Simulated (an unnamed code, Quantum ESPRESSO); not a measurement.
**RbBr (Pm-3m): third-order response**

Wanted: vibrational spectra of RbBr (Pm-3m) from linear and non-linear response.

Calculated with Quantum ESPRESSO 8.0 development, patched; DFT LDA, scalar-relativistic, plane waves, PseudoDojo norm-conserving pseudopotentials.

## 1. The starting structure

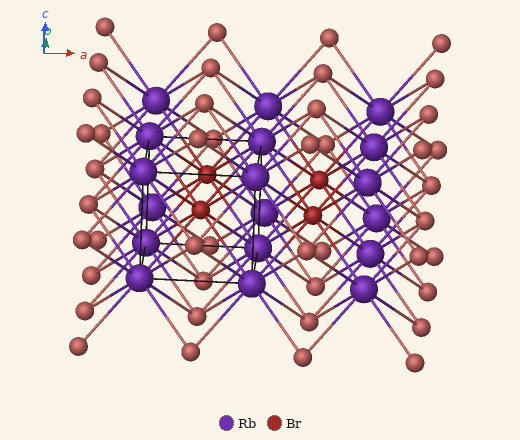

Start, viewed slightly off an axis; rubidium purple, bromine red. 2×2×1 cells are drawn. Some periodic images of atoms are drawn too.

## 2. A first look

A cheap run with smearing and empty bands tells whether the crystal has a gap, which decides between fixed occupations and smearing later on.

Input file probe.in:

```
&control
   calculation = 'scf'
   prefix = 'x'
   outdir = './tmp'
   pseudo_dir = './pseudo'
   tprnfor = .true.
   tstress = .true.
   verbosity = 'high'
/
&system
   ibrav = 0
   nat = 2
   ntyp = 2
   ecutwfc = 44.0
   occupations = 'smearing'
   smearing = 'gaussian'
   degauss = 0.01
/
&electrons
   conv_thr = 1.0d-07
   mixing_beta = 0.7
   electron_maxstep = 100
/
ATOMIC_SPECIES
 Rb     85.4678  Rb.upf
 Br     79.9040  Br.upf
CELL_PARAMETERS angstrom
     4.126077300    0.000000000    0.000000000
     0.000000000    4.126077300    0.000000000
     0.000000000    0.000000000    4.126077300
ATOMIC_POSITIONS crystal
 Rb     0.000000000   0.000000000   0.000000000
 Br     0.500000000   0.500000000   0.500000000
K_POINTS automatic
 4 4 4 0 0 0
```

Run with:

```bash
> OMP_NUM_THREADS=1 mpirun -n 2 pw.x -nk 2 -in probe.in > probe.out
```

The program printed:

```text
[banners, grids, parts of the stress and lines that vanish by symmetry left out]
Program PWSCF v.8.0dev
     Message from routine setup:
     using ibrav=0 with symmetry is DISCOURAGED, use correct ibrav instead
[...]
kinetic-energy cutoff     =      44.0000  Ry
     charge density cutoff     =     176.0000  Ry
     scf convergence threshold =      1.0E-07
[...]
Exchange-correlation= SLA-PW-NOGX-NOGC
                           (   1   4   0   0   0   0   0)
[...]
48 Sym. Ops., with inversion, found
[...]
(     0          1          0      )
                  (     0          0          1      )
[...]
(  0.0000000  1.0000000  0.0000000 )
                  (  0.0000000  0.0000000  1.0000000 )
[...]
(     0         -1          0      )
                  (     0          0          1      )
[...]
(  0.0000000 -1.0000000  0.0000000 )
[...]
(     0          0          1      )
                  (     1          0          0      )
[...]
( -1.0000000  0.0000000  0.0000000 )
                  (  0.0000000  1.0000000  0.0000000 )
[...]
number of k points=    10  Gaussian smearing, width (Ry)=  0.0100
[...]
End of self-consistent calculation
[...]
the Fermi energy is     4.7505 ev
!    total energy              =     -86.03632950 Ry
[...]
convergence has been achieved in   7 iterations
[...]
atom    1 type  1   force =     0.00000000    0.00000000    0.00000000
     atom    2 type  2   force =     0.00000000    0.00000000    0.00000000
[...]
Total force =     0.000000     Total SCF correction =     0.000000
[...]
total   stress  (Ry/bohr**3)                   (kbar)     P=      -20.00
[...]
XML data file, charge density, pseudopotentials, collected wavefunctions

   JOB DONE.
```

Elapsed: 3.4 s, on 2 MPI ranks of Intel Xeon Platinum 8375C at 2.90GHz (Ice Lake), shared host.

Read from the output:

```yaml
volume_per_atom: 35.12 Å³
pressure: -2 GPa
gap_on_the_k_mesh: 3.671 eV
```

A gap of 3.7 eV opens on this mesh, so the crystal is taken as an insulator; the start stands at -2 GPa.

## 3. Relaxation

The relaxation runs at a cutoff a fifth above that of the response, since stress converges more slowly with the basis than frequencies do. Forces and stress are brought to rest with tight thresholds.

Input file relax.in:

```
&control
   calculation = 'vc-relax'
   prefix = 'x'
   outdir = './tmp'
   pseudo_dir = './pseudo'
   tprnfor = .true.
   tstress = .true.
   forc_conv_thr = 2.0d-05
   etot_conv_thr = 1.0d-07
   nstep = 40
/
&system
   ibrav = 0
   nat = 2
   ntyp = 2
   ecutwfc = 53
   occupations = 'fixed'
   nbnd = 10
/
&electrons
   conv_thr = 1.0d-11
   mixing_beta = 0.7
   electron_maxstep = 100
/
&ions
/
&cell
   press_conv_thr = 0.2
/
ATOMIC_SPECIES
 Rb     85.4678  Rb.upf
 Br     79.9040  Br.upf
CELL_PARAMETERS angstrom
     4.126077300    0.000000000    0.000000000
     0.000000000    4.126077300    0.000000000
     0.000000000    0.000000000    4.126077300
ATOMIC_POSITIONS crystal
 Rb     0.000000000   0.000000000   0.000000000
 Br     0.500000000   0.500000000   0.500000000
K_POINTS automatic
 6 6 6 0 0 0
```

Run with:

```bash
> OMP_NUM_THREADS=1 mpirun -n 2 pw.x -nk 2 -in relax.in > relax.out
```

The program printed:

```text
[banners, grids, parts of the stress and lines that vanish by symmetry left out]
[banner, memory and clock lines left out]
Program PWSCF v.8.0dev

[...]
kinetic-energy cutoff     =      53.0000  Ry
     charge density cutoff     =     212.0000  Ry
     scf convergence threshold =      1.0E-11
[...]
energy convergence thresh.=      1.0E-07
     force convergence thresh. =      2.0E-05
     press convergence thresh. =      2.0E-01
     Exchange-correlation= SLA-PW-NOGX-NOGC
                           (   1   4   0   0   0   0   0)
[...]
48 Sym. Ops., with inversion, found
[...]
number of k points=    20
[...]
End of self-consistent calculation
[...]
highest occupied, lowest unoccupied level (ev):     2.5006    6.1748
!    total energy              =     -86.03665745 Ry
[...]
convergence has been achieved in  10 iterations
[...]
atom    1 type  1   force =     0.00000000    0.00000000    0.00000000
     atom    2 type  2   force =     0.00000000    0.00000000    0.00000000
     Total force =     0.000000     Total SCF correction =     0.000000
[...]
total   stress  (Ry/bohr**3)                   (kbar)     P=      -19.82
[...]
number of bfgs steps    =   0
[...]
CELL_PARAMETERS (angstrom)
[...]
ATOMIC_POSITIONS (crystal)
Rb               0.0000000000        0.0000000000        0.0000000000
Br               0.5000000000        0.5000000000        0.5000000000
[...]
New effective cutoffs (rho, wfc):  213.13   53.35
[...]
End of self-consistent calculation
[...]
highest occupied, lowest unoccupied level (ev):     2.5847    6.2925
!    total energy              =     -86.03728085 Ry
[...]
convergence has been achieved in   7 iterations
[...]
atom    1 type  1   force =     0.00000000    0.00000000    0.00000000
     atom    2 type  2   force =     0.00000000    0.00000000    0.00000000
     Total force =     0.000000     Total SCF correction =     0.000000
[...]
total   stress  (Ry/bohr**3)                   (kbar)     P=      -18.59
[...]
number of bfgs steps    =   1
[...]
WARNING: bfgs curvature condition failed, Theta= 0.858
[...]
CELL_PARAMETERS (angstrom)
[...]
ATOMIC_POSITIONS (crystal)
Rb               0.0000000000        0.0000000000        0.0000000000
Br               0.5000000000        0.5000000000        0.5000000000
[...]
New effective cutoffs (rho, wfc):  215.30   53.90
[...]
End of self-consistent calculation
[...]
highest occupied, lowest unoccupied level (ev):     2.7133    6.4732
!    total energy              =     -86.03813097 Ry
[...]
convergence has been achieved in   8 iterations
[...]
atom    1 type  1   force =     0.00000000    0.00000000    0.00000000
     atom    2 type  2   force =     0.00000000    0.00000000    0.00000000
     Total force =     0.000000     Total SCF correction =     0.000000
[...]
total   stress  (Ry/bohr**3)                   (kbar)     P=      -16.60
[...]
number of bfgs steps    =   2
[...]
CELL_PARAMETERS (angstrom)
[...]
ATOMIC_POSITIONS (crystal)
[...]
New effective cutoffs (rho, wfc):  218.63   54.73
[...]
End of self-consistent calculation
[...]
convergence has been achieved in  10 iterations
[...]
atom    1 type  1   force =     0.00000000    0.00000000    0.00000000
     atom    2 type  2   force =     0.00000000    0.00000000    0.00000000
     Total force =     0.000000     Total SCF correction =     0.000000
[...]
total   stress  (Ry/bohr**3)                   (kbar)     P=       -7.22
[...]
number of bfgs steps    =   4
[...]
CELL_PARAMETERS (angstrom)
[...]
ATOMIC_POSITIONS (crystal)
[...]
New effective cutoffs (rho, wfc):  229.87   57.55
[...]
highest occupied, lowest unoccupied level (ev):     3.6025    7.7381
!    total energy              =     -86.04065671 Ry
[...]
convergence has been achieved in   8 iterations
[...]
atom    1 type  1   force =     0.00000000    0.00000000    0.00000000
     atom    2 type  2   force =     0.00000000    0.00000000    0.00000000
     Total force =     0.000000     Total SCF correction =     0.000000
[...]
total   stress  (Ry/bohr**3)                   (kbar)     P=        1.28
[...]
number of bfgs steps    =   5
[...]
CELL_PARAMETERS (angstrom)
[...]
ATOMIC_POSITIONS (crystal)
[...]
New effective cutoffs (rho, wfc):  228.95   57.32
[...]
highest occupied, lowest unoccupied level (ev):     3.5453    7.6559
!    total energy              =     -86.04066678 Ry
[...]
convergence has been achieved in   7 iterations
[...]
atom    1 type  1   force =     0.00000000    0.00000000    0.00000000
     atom    2 type  2   force =     0.00000000    0.00000000    0.00000000
     Total force =     0.000000     Total SCF correction =     0.000000
[...]
total   stress  (Ry/bohr**3)                   (kbar)     P=       -0.09
[...]
number of bfgs steps    =   6
[...]
CELL_PARAMETERS (angstrom)
[...]
ATOMIC_POSITIONS (crystal)
[...]
New effective cutoffs (rho, wfc):  229.02   57.33
[...]
End of self-consistent calculation
[...]
highest occupied, lowest unoccupied level (ev):     3.5491    7.6614
!    total energy              =     -86.04066684 Ry
[...]
convergence has been achieved in   5 iterations
[...]
atom    1 type  1   force =     0.00000000    0.00000000    0.00000000
     atom    2 type  2   force =     0.00000000    0.00000000    0.00000000
     Total force =     0.000000     Total SCF correction =     0.000000
[...]
total   stress  (Ry/bohr**3)                   (kbar)     P=       -0.00
[...]
bfgs converged in   8 scf cycles and   7 bfgs steps
[...]
End of BFGS Geometry Optimization
     Final enthalpy           =     -86.0406668365 Ry
     File ./tmp/x.bfgs deleted, as requested
[...]
CELL_PARAMETERS (angstrom)
[...]
ATOMIC_POSITIONS (crystal)
Rb               0.0000000000        0.0000000000        0.0000000000
Br               0.5000000000        0.5000000000        0.5000000000
[...]
Final scf calculation at the relaxed structure.
[...]
kinetic-energy cutoff     =      53.0000  Ry
     charge density cutoff     =     212.0000  Ry
     scf convergence threshold =      1.0E-13
[...]
press convergence thresh. =      2.0E-01
     Exchange-correlation= SLA-PW-NOGX-NOGC
                           (   1   4   0   0   0   0   0)
[...]
48 Sym. Ops., with inversion, found
[...]
number of k points=    20
[...]
End of self-consistent calculation
[...]
highest occupied, lowest unoccupied level (ev):     3.5491    7.6614
!    total energy              =     -86.04064798 Ry
[...]
convergence has been achieved in  11 iterations
[...]
atom    1 type  1   force =     0.00000000    0.00000000    0.00000000
     atom    2 type  2   force =     0.00000000    0.00000000    0.00000000
     Total force =     0.000000     Total SCF correction =     0.000000
[...]
total   stress  (Ry/bohr**3)                   (kbar)     P=        0.01
[...]
XML data file, charge density, pseudopotentials, collected wavefunctions
```

It took 33 s on 2 MPI ranks.

Relaxation path:

```
step  energy less that of the first step (eV)  largest force (eV/Å)  pressure (GPa)  volume (Å³)
   1                                   0.0000                0.0000           -1.98        70.24
   2                                  -0.0085                0.0000           -1.86        69.54
   3                                  -0.0200                0.0000           -1.66        68.49
   4                                  -0.0346                0.0000           -1.32        66.93
   5                                  -0.0494                0.0000           -0.72        64.63
   6                                  -0.0544                0.0000            0.13        62.08
   7                                  -0.0545                0.0000           -0.01        62.45
   8                                  -0.0545                0.0000            0.00        62.43
   9                                  -0.0543                0.0000            0.00        62.43
```

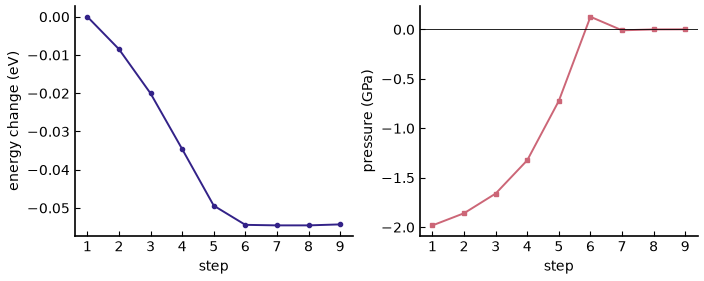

Energy and pressure along the relaxation.

```
conventional cell, symmetrised  before  after   change
                         a (Å)   4.126  3.967   -3.9 %
                         b (Å)   4.126  3.967   -3.9 %
                         c (Å)   4.126  3.967   -3.9 %
              volume (Å³/atom)   35.12  31.21  -11.1 %
```

The relaxed structure:

```
CELL_PARAMETERS angstrom
3.96695 0.00000 0.00000
0.00000 3.96695 0.00000
0.00000 0.00000 3.96695
ATOMIC_POSITIONS crystal
Rb 0.00000 0.00000 0.00000
Br 0.50000 0.50000 0.50000
```

The last row of the table of steps is pw.x's closing run on a basis chosen anew for the final cell, so its energy can jump.

This step gave:

```
volume per atom   : 31.21 Å³
pressure          : 0.001 GPa
gap on the k-mesh : 4.112 eV
```

The volume changes by -11.1 % from the cell with which this run began.

## 4. Self-consistent run for the response

The response is built on this ground state, so it is converged far tighter than an energy would need. With a gap, occupations are fixed, which also allows the response to an electric field.

Input file scf.in:

```
&control
   calculation = 'scf'
   prefix = 'x'
   outdir = './tmp'
   pseudo_dir = './pseudo'
   tprnfor = .true.
   tstress = .true.
/
&system
   ibrav = 0
   nat = 2
   ntyp = 2
   ecutwfc = 44.0
   occupations = 'fixed'
   nbnd = 10
/
&electrons
   conv_thr = 1.0d-12
   mixing_beta = 0.7
   electron_maxstep = 100
/
ATOMIC_SPECIES
 Rb     85.4678  Rb.upf
 Br     79.9040  Br.upf
CELL_PARAMETERS angstrom
     3.966950084    0.000000000    0.000000000
     0.000000000    3.966950084    0.000000000
     0.000000000    0.000000000    3.966950084
ATOMIC_POSITIONS crystal
 Rb     0.000000000   0.000000000   0.000000000
 Br     0.500000000   0.500000000   0.500000000
K_POINTS automatic
 6 6 6 0 0 0
```

Run with:

```bash
> OMP_NUM_THREADS=1 mpirun -n 2 pw.x -nk 2 -in scf.in > scf.out
```

The program printed:

```text
[banners, grids, parts of the stress and lines that vanish by symmetry left out]
[banner, memory and clock lines left out]
Program PWSCF v.8.0dev

[...]
kinetic-energy cutoff     =      44.0000  Ry
     charge density cutoff     =     176.0000  Ry
     scf convergence threshold =      1.0E-12
[...]
Exchange-correlation= SLA-PW-NOGX-NOGC
                           (   1   4   0   0   0   0   0)
[...]
48 Sym. Ops., with inversion, found
[...]
number of k points=    20
[...]
End of self-consistent calculation
[...]
highest occupied, lowest unoccupied level (ev):     3.5492    7.6614
!    total energy              =     -86.04055789 Ry
[...]
convergence has been achieved in  10 iterations
[...]
atom    1 type  1   force =     0.00000000    0.00000000    0.00000000
     atom    2 type  2   force =     0.00000000    0.00000000    0.00000000
     Total force =     0.000000     Total SCF correction =     0.000000
[...]
total   stress  (Ry/bohr**3)                   (kbar)     P=       -0.45
[...]
XML data file, charge density, pseudopotentials, collected wavefunctions
```

The job ended after 3.5 s (2 MPI ranks; 6.6 s of CPU time).

Read from the output:

* pressure: -0.04500 GPa

The cell stands at -0.045 GPa, close enough for phonons.

(Part 1 of 3 ends here.)

[Host names and launcher messages were left out of these logs when they were recorded.]

[Logs are printed without paths, hosts, clocks, repeated set-up lines and the standing remarks that a program may print on its own settings, such as how far it seeks lower states.]

[Hosts, paths, dates, database ids (printed as entryN), source tags and the programs' standing remarks are cut or masked in the printed files.]
